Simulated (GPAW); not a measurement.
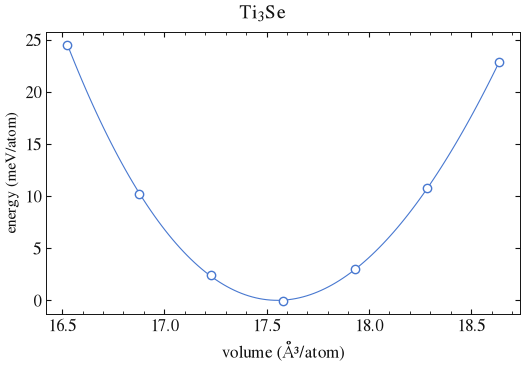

Plotted: energy against volume for Ti₃Se, space group P-6m2 (No. 187).

Starting cell:
```yaml
crystal:
  lattice:
    - [3.19745, 0.00000, 0.00000]
    - [-1.59872, 2.76907, 0.00000]
    - [0.00000, 0.00000, 7.94275]
  atoms:
    - { symbol: Se, position: [0.00000, 0.00000, 0.00000] }
    - { symbol: Ti, position: [0.66667, 0.33333, 0.50000] }
    - { symbol: Ti, position: [0.33333, 0.66667, 0.77290] }
    - { symbol: Ti, position: [0.33333, 0.66667, 0.22710] }
```

How it was computed, with GPAW 26.7.0: PAW DFT in plane waves, on a grid or in atomic orbitals, no spin polarisation; energies at scaled volumes of the given cell, shape and fractions fixed, counted from the fit's minimum, third-order Birch-Murnaghan fit. Level: r2SCAN.

k mesh 6×6×3; occupations Fermi–Dirac; smearing width 0.05 eV; potentials GPAW PAW data sets (gpaw data 1.2.1); wave cutoff 600 eV; program settings basis pw.

From this curve and the settings, what does the calculation give for the pressure at the same points?

The pressure falls from 7.41 GPa at volume 16.53 Å³/atom to −6.96 GPa at 18.64 Å³/atom, and changes sign near 17.46 Å³/atom.

```csv
volume (Å³/atom),pressure (GPa)
16.53,7.41
16.88,4.36
17.23,1.61
17.58,-0.87
17.93,-3.11
18.28,-5.13
18.64,-6.96
```

Limits of the calculation: the fit and the printed pressures don't fully agree, or the minimum lies near the end of the range; shape and atomic fractions are frozen while scaling, which makes layered, chain and framework solids too stiff.

Run time: the r2SCAN equation of state behind this (4 atoms in its input) took 1.7 min of wall time on 4 MPI ranks of Intel Xeon 6975P-C (Granite Rapids). The host was shared with other jobs.
